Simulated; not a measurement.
# PdPt: varying the input

The task: vary one input for PdPt at random, run each variation, and where one fails, undo its changes one group at a time.

Method: DFT PBE, scalar-relativistic, plane waves, PAW for the reference; the trials change it, as their inputs show.

7 further runs of the same task are left out: 1 for a known fault of the program, 2 that didn't finish, 4 set aside as unsound or not needed.

## (1) The starting structure

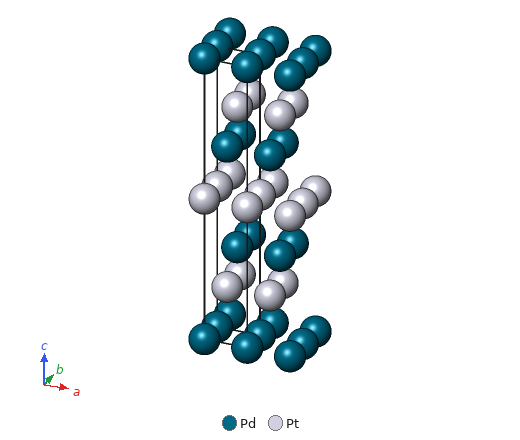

Start, viewed slightly off an axis; palladium blue, platinum light grey. 2×2×1 cells are drawn. Atoms on the faces are drawn again on the opposite ones. The cell drawn here is the conventional one.

Coordinates:

```xyz
2
Lattice="1.3834 0.7987 4.5604 -1.3834 0.7987 4.5604 0.0000 -1.5974 4.5604" Properties=species:S:1:pos:R:3 pbc="T T T"
Pd    0.0000    0.0000    0.0000
Pt    0.0000    0.0000    6.8406
```

Source of the structure: the Materials Project (structure only). It is taken as it stands there.

## (2) The reference input

Contents of input.yaml:

```yaml
crystal:
  lattice:
    - [1.3834012978, 0.7987071117, 4.5603668681]
    - [-1.3834012978, 0.7987071117, 4.5603668681]
    - [0.0, -1.5974142233, 4.5603668681]
  atoms:
    - { symbol: Pd, position: [0.0, 0.0, 0.0] }
    - { symbol: Pt, position: [0.5, 0.5, 0.5] }
basis:
  ecutwfc: 420
kpoints:
  mp_grid: { grid: [6, 6, 6] }
hamiltonian:
  xc: pbe
scf:
  occupations: { method: gaussian, width: 0.1 }
output:
  forces: true
  stress: true
  eigenvalues: true
```

It was run beforehand and gave: -9748.0041 eV/atom at zero smearing, pressure 3.74 GPa, largest force 0.000 eV/Å, no gap on the mesh, in 7 SCF cycles and 2.8 s.

These settings were drawn at random to show what each does; none of the numbers is a converged property of the crystal. Energies are extrapolated to zero smearing. Many trials also carry a cap on SCF cycles, which stays when other changes are undone.

## (3) Trial 1

Contents of input.yaml:

```yaml
crystal:
  lattice:
    - [1.3396051082, 0.7734213699, 4.4159932202]
    - [-1.3396051082, 0.7734213699, 4.4159932202]
    - [0.0, -1.5468427397, 4.4159932202]
  atoms:
    - { symbol: Pd, position: [0.0, 0.0, 0.0] }
    - { symbol: Pt, position: [0.5, 0.5, 0.5] }
basis:
  ecutwfc: 420
kpoints:
  mp_grid: { grid: [6, 6, 6] }
hamiltonian:
  xc: pbe
scf:
  occupations: { method: gaussian, width: 0.1 }
output:
  forces: true
  stress: true
  eigenvalues: true
magnetization:
  spin_polarized: true
  initial_magnetization: 1.0
```

Run with:

```console
dft run input.yaml --threads 1 --pin off --max-ram 1331MiB --backend cpu --events-out ev --progress --plain --runs-dir out
```

The program printed (excerpt; [...] marks lines left out):

```text
Warning: RAYON_NUM_THREADS=1 ignored (pool sized by the plan → 1); use --threads N
[...]
Pseudopotentials: kind: paw
Pseudopotential: Pd, paw, valence charge 18, recommended cutoff 420 eV (normal), Pd.paw
Pseudopotential: Pt, paw, valence charge 18, recommended cutoff 420 eV (normal), Pt.paw
Functional definition: PBE
[...]
Crystal: 2 atoms, lattice volume = 27.452 Å³
Basis set: ecut = 420 eV, 549 PW (Γ), FFT grids on a1−a3, a2−a3, a3, exchange–correlation on 36×36×64 points (8 copies of the dense FFT grid, shifted against one another)
Bands: 23, of which v1, the nominal top of the filled ones, is band 18 counted from 1 (17 counted from 0)
Symmetry: 12 space group operations
Space group: R-3m (ITA 166), of the structure as read, at distance tolerance 3.0e-5 Å
Magnetic group: BNS 166.97 (UNI 1327), of the structure as read, at distance tolerance 3.0e-5 Å
k-points: 32 of 216
[...]
Starting moments: Σ|m| = 1 μB on 2 of 2 sites
[...]
SCF iter   1: F=—  HF=-19497.650081 eV  |F-HF|=—  |Δ(HF+E_count)|=         —  Δρ=9.48e-2 (↑7.73e-2 ↓9.48e-2)  dr2=1.17e1  dr2_m=2.80e-2  M=1.000 μB ∫|m|=1.000 μB  β_m=0.30  ethr=3.10e-3  ⟨swp⟩=5.1  Hψ=5732  notcnv=0
[...]
spin=Collinear: Kerker preconditioning applied to the charge; magnetization (m = ρ↑ − ρ↓) channel mixes plain (no charge-response kernel on spin).
[...]
SCF iter  15: F=-19495.726003 eV  HF=-19495.726003 eV  |F-HF|=0.00e0  |Δ(HF+E_count)|=  3.64e-12  Δρ=6.00e-8 (↑6.00e-8 ↓5.60e-8)  dr2=1.39e-12  dr2_m=6.06e-14  M=-0.000 μB ∫|m|=0.000 μB  ethr=1.00e-12  ⟨swp⟩=2.9  Hψ=3606  notcnv=0
[...]
WARN: the starting moments were not kept: the SCF closed with an absolute magnetisation of 2.6e-6 μB, where they sum to 1 μB in size (2 sites). That is at most 0.1 of that sum. Measured as dr2_m measures the in/out step, that magnetisation stands 3.0e-12 eV from none, at or under the [...]
SCF converged after 15 iterations
Magnetization: -0.0000 μB (18.0000 up, 18.0000 down)
Absolute magnetization: 0.0000 μB (∫|ρ↑−ρ↓|, with the PAW one-centre terms)
Spin contamination: 0.0000 ħ² per cell (⟨S²⟩ above its minimum at these occupations)
Per-site moments (μB) at R_I (Å): [(-1.814604704163332e-6, 1.105174214293292), (-7.265463223205195e-7, 1.105174214293292)]
Free energy (F): -19495.726003 eV
[...]
E sigma→0 (E₀):  -19495.716341 eV
Entropy (-TS):   -0.019325 eV (-9.663 meV/atom)
Fermi energy:    24.039876 eV
[...]
--- Forces (eV/Å), atoms counted from 1 ---
  atom   1  Pd     0.00000000     0.00000000    -0.00000000
  atom   2  Pt     0.00000000     0.00000000     0.00000000
[...]
--- Stress (GPa, compression-positive) ---
       33.890926       0.000000      -0.000000
        0.000000      33.890926      -0.000000
        0.000000      -0.000000      30.139355
  P = ⅓ Tr σ = 32.6404 GPa (326.404 kbar)
--- Band table (eV; the first three rows and the last of 64) ---
  k-point 0 ↑: bands = ["-74.5010", "-60.4822", "-28.7610", "-28.4948", "-28.4948", "-26.2580", "-25.9668", "-25.9668", "14.3038", "17.1935", "20.0856", "20.0856", "20.2953", "20.5605", "20.5605", "22.4738", "22.4738", "24.0236", "24.1119", "24.1119", "31.3350", "39.0533", "40.0385"]
[...]
```

Wall time 8.8 s (1 thread of an x86-64 CPU, shared host); peak memory 0.33 GiB.

The run converges in 15 SCF iterations on 32 irreducible k-points: energy 146 meV per atom above the reference, pressure 32.64 GPa, no gap on the mesh, cell moment 0.00 μB. It warns that the starting moments were lost.

## (4) Trial 2

Contents of input.yaml:

```yaml
crystal:
  lattice:
    - [1.3331812299, 0.769712542, 4.3948169775]
    - [-1.3331812299, 0.769712542, 4.3948169775]
    - [0.0, -1.5394250839, 4.3948169775]
  atoms:
    - { symbol: Pd, position: [0.0, 0.0, 0.0] }
    - { symbol: Pt, position: [0.5, 0.5, 0.5] }
basis:
  ecutwfc: 410
kpoints:
  mp_grid: { grid: [6, 6, 6] }
hamiltonian:
  xc: pw92
  dispersion: d4
scf:
  occupations: { method: cold, width: 0.067 }
  max_iter: 100
output:
  forces: true
  stress: true
  eigenvalues: true
```

Run with:

```console
dft run input.yaml --threads 1 --pin off --max-ram 1331MiB --backend cpu --events-out ev --progress --plain --runs-dir out
```

The program printed (excerpt; [...] marks lines left out):

```text
Warning: basis.ecutwfc = 410 eV is below the records' recommended 420 eV, and the density's cutoff is lower with it unless basis.ecutrho_ratio is high enough to keep the records' density cutoff: compare with a run at a higher cutoff
Warning: the engine holds no damping parameters fitted to this dispersion correction and functional, so the run takes those fitted to pbe (hamiltonian.dispersion, under Limitations)
Warning: RAYON_NUM_THREADS=1 ignored (pool sized by the plan → 1); use --threads N
[...]
Pseudopotentials: kind: paw
Pseudopotential: Pd, paw, valence charge 18, recommended cutoff 420 eV (normal), Pd.paw
Pseudopotential: Pt, paw, valence charge 18, recommended cutoff 420 eV (normal), Pt.paw
Functional definition: SPW92
[...]
Crystal: 2 atoms, lattice volume = 27.059 Å³
Basis set: ecut = 410 eV, 525 PW (Γ), FFT grids on a1−a3, a2−a3, a3
Bands: 22, of which v1, the nominal top of the filled ones, is band 18 counted from 1 (17 counted from 0)
Symmetry: 12 space group operations
Space group: R-3m (ITA 166), of the structure as read, at distance tolerance 3.0e-5 Å
k-points: 32 of 216
[...]
SCF iter   1: F=—  HF=-19091.076759 eV  |F-HF|=—  |Δ(HF+E_count)|=         —  Δρ=2.32e-2  dr2=1.99e-1  ethr=1.77e-3  ⟨swp⟩=5.5  Hψ=2988  notcnv=0
[...]
SCF iter   8: F=-19091.051595 eV  HF=-19091.051595 eV  |F-HF|=3.14e-9  |Δ(HF+E_count)|=   1.21e-8  S|Δr|=    0.00e0  Δρ=3.82e-6  dr2=3.97e-9  ethr=2.78e-10  ⟨swp⟩=4.8  Hψ=2337  notcnv=0
[...]
SCF converged after 8 iterations
Stability not checked: this state was not tested for a lower state beside it, because cold or Methfessel-Paxton smearing, or corrected tetrahedra, fill the levels in a way that the test cannot read (fill_not_monotonic; see scf.lower_state_search)
Free energy (F): -19091.051595 eV
[...]
E sigma→0 (E₀):  -19091.050928 eV
Entropy (-TS):   -0.002001 eV (-1.001 meV/atom)
Fermi energy:    24.130672 eV
[...]
--- Forces (eV/Å), atoms counted from 1 ---
  atom   1  Pd     0.00000000    -0.00000000     0.00000000
  atom   2  Pt     0.00000000     0.00000000     0.00000000
[...]
--- Stress (GPa, compression-positive) ---
       12.997419       0.000000       0.000000
        0.000000      12.997419      -0.000000
       -0.000000      -0.000000       8.343983
  P = ⅓ Tr σ = 11.4463 GPa (114.463 kbar)
--- Band table (eV; the first three rows and the last of 32) ---
[... band rows left out ...]
[...]
```

Run time: 3 s. Hardware: 1 thread of an x86-64 CPU, shared host; peak memory 0.31 GiB.

The run converges in 8 SCF iterations on 32 irreducible k-points: pressure 11.45 GPa, no gap on the mesh. It warns that the cutoff lies under the recommended one; that the dispersion damping parameters are borrowed.

## (5) Trial 3

input.yaml, as its differences from that of step 2:

```diff
@@ -9,9 +9,12 @@
 basis:
-  ecutwfc: 420
+  ecutrho_ratio: 3
+  xc_grid: 0
 kpoints:
-  mp_grid: { grid: [6, 6, 6] }
+  mp_grid: { grid: [3, 3, 3] }
 hamiltonian:
   xc: pbe
+  pseudopotentials: { kind: nc }
 scf:
   occupations: { method: gaussian, width: 0.1 }
+  max_iter: 74
 output:
```

Run with:

```console
dft run input.yaml --threads 1 --pin off --max-ram 1331MiB --backend cpu --events-out ev --progress --plain --runs-dir out
```

The program printed:

```text
Error: YAML parse error: error: line 11 column 12: basis.xc_grid: `0` is not a whole number from 1 to 63 (the points along each axis for each point of the dense box); leave the key out and the level goes by the root key accuracy, what the run computes, its functional and its kind of files
  --> <input>:11:12
   |
 9 | basis:
10 |   ecutrho_ratio: 3
11 |   xc_grid: 0
   |            ^ basis.xc_grid: `0` is not a whole number from 1 to 63 (the points along each axis for each point of the dense box); leave the key out and the level goes by the root key accuracy, what the run computes, its functional and its kind of files
12 | kpoints:
13 |   mp_grid: { grid: [3, 3, 3] }
   |
```

Run time: 0.03 s. Hardware: 1 thread, shared host; peak memory 0.05 GiB.

The program refuses the input.

## (6) Trial 3, with the grid and accuracy keys set back

input.yaml, as its differences from that of step 5:

```diff
@@ -10,3 +10,2 @@
   ecutrho_ratio: 3
-  xc_grid: 0
 kpoints:
```

Run with:

```console
dft run input.yaml --threads 1 --pin off --max-ram 1331MiB --backend cpu --events-out ev --progress --plain --runs-dir out
```

The program printed (excerpt; [...] marks lines left out):

```text
Warning: basis.ecutrho_ratio = 3 (ecutrho = 3428.634666 eV) is below the records' recommended 4571.512889 eV
settings of this run that can trade accuracy for cost: basis.ecutrho_ratio < 4. Do not mix this run's numbers with those of runs without the same settings; the input reference describes each key
Warning: RAYON_NUM_THREADS=1 ignored (pool sized by the plan → 1); use --threads N
[...]
Pseudopotentials: kind: nc
Pseudopotential: Pd, nc, valence charge 18, recommended cutoff 1115.666836 eV (normal), Pd.nc.paw
Pseudopotential: Pt, nc, valence charge 18, recommended cutoff 1142.878222 eV (normal), Pt.nc.paw
Functional definition: PBE
[...]
Crystal: 2 atoms, lattice volume = 30.233 Å³
Basis set: ecut = 1142.878222 eV, 2701 PW (Γ), FFT grids on a1−a3, a2−a3, a3, exchange–correlation on 60×60×100 points (8 copies of the dense FFT grid, shifted against one another)
Bands: 22, of which v1, the nominal top of the filled ones, is band 18 counted from 1 (17 counted from 0)
[...]
SCF iter   1: F=—  HF=-7237.857994 eV  |F-HF|=—  |Δ(HF+E_count)|=         —  Δρ=1.82e-1  dr2=1.48e1  ethr=3.10e-3  ⟨swp⟩=6.2  Hψ=610  notcnv=0
[...]
SCF iter  15: F=-7235.695728 eV  HF=-7235.695728 eV  |F-HF|=5.71e-8  |Δ(HF+E_count)|=   6.82e-8  Δρ=1.55e-5  dr2=6.37e-8  ethr=2.78e-10  ⟨swp⟩=8.8  Hψ=752  notcnv=0
[...]
SCF converged after 15 iterations
Free energy (F): -7235.695728 eV
[...]
E sigma→0 (E₀):  -7235.682661 eV
Entropy (-TS):   -0.026134 eV (-13.067 meV/atom)
Fermi energy:    20.785969 eV
[...]
--- Forces (eV/Å), atoms counted from 1 ---
  atom   1  Pd     0.00000000     0.00000000     0.00000000
  atom   2  Pt     0.00000000     0.00000000     0.00000000
[...]
--- Stress (GPa, compression-positive) ---
       18.012830       0.000000      -0.000000
        0.000000      18.012830      -0.000000
       -0.000000      -0.000000     -14.494111
  P = ⅓ Tr σ = 7.1772 GPa (71.772 kbar)
--- Band table (eV; the first three rows and the last of 6) ---
[... band rows left out ...]
[...]
settings of this run that can trade accuracy for cost: basis.ecutrho_ratio < 4. Do not mix this run's numbers with those of runs without the same settings; the input reference describes each key
```

It took 4.8 s on 1 thread of an x86-64 CPU, shared host; peak memory 0.28 GiB.

The run converges in 15 SCF iterations on 6 irreducible k-points: pressure 7.18 GPa, no gap on the mesh. It warns that the density cutoff lies under the recommended one.

## (7) Trial 4

input.yaml, as its differences from that of step 2:

```diff
@@ -9,5 +9,5 @@
 basis:
-  ecutwfc: 420
+  ecutwfc: 660
 kpoints:
-  mp_grid: { grid: [6, 6, 6] }
+  mp_grid: { grid: [5, 2, 6], shift: [0, 0, 0.5] }
 hamiltonian:
```

Run with:

```console
dft run input.yaml --threads 1 --pin off --max-ram 1331MiB --backend cpu --events-out ev --progress --plain --runs-dir out
```

The program printed (excerpt; [...] marks lines left out):

```text
Warning: crystal.symmetry: narrowed to the stabiliser of the k-point mesh — unitary ops 12 → 2; excluded 10 operations that carry a point of the 5×2×6 mesh (shift [0, 0, 0.5]) off the mesh (the run samples exactly the mesh kpoints.mp_grid names, as under crystal.symmetry.detect: false, [...]
Warning: RAYON_NUM_THREADS=1 ignored (pool sized by the plan → 1); use --threads N
[...]
Pseudopotentials: kind: paw
Pseudopotential: Pd, paw, valence charge 18, recommended cutoff 420 eV (normal), Pd.paw
Pseudopotential: Pt, paw, valence charge 18, recommended cutoff 420 eV (normal), Pt.paw
Functional definition: PBE
[...]
Crystal: 2 atoms, lattice volume = 30.233 Å³
Basis set: ecut = 660 eV, 1147 PW (Γ), FFT grids on a1−a3, a2−a3, a3, exchange–correlation on 48×48×90 points (8 copies of the dense FFT grid, shifted against one another)
Bands: 22, of which v1, the nominal top of the filled ones, is band 18 counted from 1 (17 counted from 0)
Symmetry: 2 space group operations
k-points: 30 of 60
[...]
SCF iter   1: F=—  HF=-19495.874146 eV  |F-HF|=—  |Δ(HF+E_count)|=         —  Δρ=1.33e-2  dr2=3.96e-2  ethr=1.77e-3  ⟨swp⟩=5.0  Hψ=2763  notcnv=0
[...]
SCF iter   7: F=-19495.870016 eV  HF=-19495.870016 eV  |F-HF|=6.45e-9  |Δ(HF+E_count)|=   8.27e-9  Δρ=5.23e-6  dr2=1.06e-8  ethr=2.78e-10  ⟨swp⟩=4.0  Hψ=2113  notcnv=0
[...]
SCF converged after 7 iterations
Free energy (F): -19495.870016 eV
[...]
E sigma→0 (E₀):  -19495.858419 eV
Entropy (-TS):   -0.023194 eV (-11.597 meV/atom)
Fermi energy:    21.176180 eV
[...]
--- Forces (eV/Å), atoms counted from 1 ---
  atom   1  Pd     0.00000000     0.00000000     0.00000000
  atom   2  Pt     0.00000000     0.00000000     0.00000000
[...]
--- Stress (GPa, compression-positive) ---
        3.713390      -0.487611       1.085847
       -0.487611       5.595960      -0.305901
        1.085836      -0.305897       5.507324
  P = ⅓ Tr σ = 4.9389 GPa (49.389 kbar)
--- Band table (eV; the first three rows and the last of 30) ---
  k-point 0: bands = ["-77.1313", "-62.9236", "-31.2846", "-31.2241", "-31.2078", "-28.6885", "-28.5295", "-28.4456", "12.5982", "15.3828", "17.5456", "17.8538", "18.0557", "18.1536", "18.3606", "19.7289", "19.8688", "19.9634", "21.1622", "22.9190", "27.6929", "36.6094"]
[...]
```

Wall time 3.7 s (1 thread of an x86-64 CPU, shared host); peak memory 0.35 GiB.

The run converges in 7 SCF iterations on 30 irreducible k-points: energy 74.9 meV per atom above the reference, pressure 4.94 GPa, no gap on the mesh. It warns that the mesh lowers the symmetry.

## (8) Trial 5

input.yaml, as its differences from that of step 2:

```diff
@@ -9,3 +9,4 @@
 basis:
-  ecutwfc: 420
+  ecutwfc: 220
+  xc_grid: 3
 kpoints:
@@ -16,2 +17,3 @@
   occupations: { method: gaussian, width: 0.1 }
+  max_iter: 53
 output:
@@ -20 +22,4 @@
   eigenvalues: true
+relax:
+  adjacent_minimum: "off"
+  f_tol: 0
```

Run with:

```console
dft run input.yaml --threads 1 --pin off --max-ram 1331MiB --backend cpu --events-out ev --progress --plain --runs-dir out
```

The program printed:

```text
Error: invalid value for `relax.f_tol`: must be finite and > 0; got 0 eV/Å
```

Wall time 0.03 s (1 thread, shared host); peak memory 0.05 GiB.

The program refuses the input.

## (9) Trial 5, with the task set back

input.yaml, as its differences from that of step 8:

```diff
@@ -22,4 +22 @@
   eigenvalues: true
-relax:
-  adjacent_minimum: "off"
-  f_tol: 0
```

Run with:

```console
dft run input.yaml --threads 1 --pin off --max-ram 1331MiB --backend cpu --events-out ev --progress --plain --runs-dir out
```

The program printed (excerpt; [...] marks lines left out):

```text
Warning: basis.ecutwfc = 220 eV is below the records' recommended 420 eV, and the density's cutoff is lower with it unless basis.ecutrho_ratio is high enough to keep the records' density cutoff: compare with a run at a higher cutoff
Warning: RAYON_NUM_THREADS=1 ignored (pool sized by the plan → 1); use --threads N
[...]
Pseudopotentials: kind: paw
Pseudopotential: Pd, paw, valence charge 18, recommended cutoff 420 eV (normal), Pd.paw
Pseudopotential: Pt, paw, valence charge 18, recommended cutoff 420 eV (normal), Pt.paw
Functional definition: PBE
[...]
Crystal: 2 atoms, lattice volume = 30.233 Å³
Basis set: ecut = 220 eV, 221 PW (Γ), FFT grids on a1−a3, a2−a3, a3, exchange–correlation on 45×45×72 points (27 copies of the dense FFT grid, shifted against one another)
Bands: 22, of which v1, the nominal top of the filled ones, is band 18 counted from 1 (17 counted from 0)
Symmetry: 12 space group operations
Space group: R-3m (ITA 166), of the structure as read, at distance tolerance 3.1e-5 Å
k-points: 32 of 216
[...]
SCF iter   1: F=—  HF=-19485.408372 eV  |F-HF|=—  |Δ(HF+E_count)|=         —  Δρ=1.06e-1  dr2=1.68e0  ethr=1.77e-3  ⟨swp⟩=4.4  Hψ=2555  notcnv=0
[...]
SCF iter   8: F=-19484.740014 eV  HF=-19484.740014 eV  |F-HF|=7.73e-9  |Δ(HF+E_count)|=   5.38e-8  Δρ=6.82e-6  dr2=1.30e-8  ethr=2.78e-10  ⟨swp⟩=3.8  Hψ=2062  notcnv=0
[...]
SCF converged after 8 iterations
Free energy (F): -19484.740014 eV
[...]
E sigma→0 (E₀):  -19484.729479 eV
Entropy (-TS):   -0.021071 eV (-10.536 meV/atom)
Fermi energy:    21.117504 eV
[...]
--- Forces (eV/Å), atoms counted from 1 ---
  atom   1  Pd     0.00000000     0.00000000     0.00000000
  atom   2  Pt     0.00000000     0.00000000     0.00000000
[...]
--- Stress (GPa, compression-positive) ---
       24.964105       0.000000       0.000000
        0.000000      24.964105       0.000000
       -0.000000       0.000000      28.623257
  P = ⅓ Tr σ = 26.1838 GPa (261.838 kbar)
--- Band table (eV; the first three rows and the last of 32) ---
  k-point 0: bands = ["-78.6442", "-64.4426", "-32.1707", "-31.9932", "-31.9932", "-29.7210", "-29.4635", "-29.4635", "12.4273", "15.2607", "17.7922", "17.7922", "17.9692", "18.2430", "18.2430", "19.7065", "19.7065", "21.2245", "21.2245", "21.7308", "27.6337", "36.5015"]
[...]
```

Run time: 1.9 s. Hardware: 1 thread of an x86-64 CPU, shared host; peak memory 0.29 GiB.

The run converges in 8 SCF iterations on 32 irreducible k-points: energy 5.64 eV per atom above the reference, pressure 26.18 GPa, no gap on the mesh. It warns that the cutoff lies under the recommended one.

## (10) Results

```
trial                                                                                                          keys drawn  first outcome                    set back  last run, energy against the reference (per atom)  its CPU time
    1                                                                                    the structure, the spin settings      converged                        none                                            146 meV         8.7 s
    2  the structure, the dispersion correction, the wavefunction cutoff, the SCF limits, the occupations, the functional      converged                        none                                                n/a           3 s
    3                                        the k-points, the potentials, the density cutoff, the grid and accuracy keys        refused  the grid and accuracy keys                                                n/a         4.7 s
    4                                                                               the wavefunction cutoff, the k-points      converged                        none                                           74.9 meV         3.6 s
    5                                                       the wavefunction cutoff, the task, the grid and accuracy keys        refused                    the task                                            5.64 eV         1.8 s
```

Of the 5 drawn inputs in this table 3 converged at once. Energies (at zero smearing) are compared only where functional, U, dispersion, potentials, charge, fields and number of atoms are the reference's. Settings here are deliberately varied, not converged.
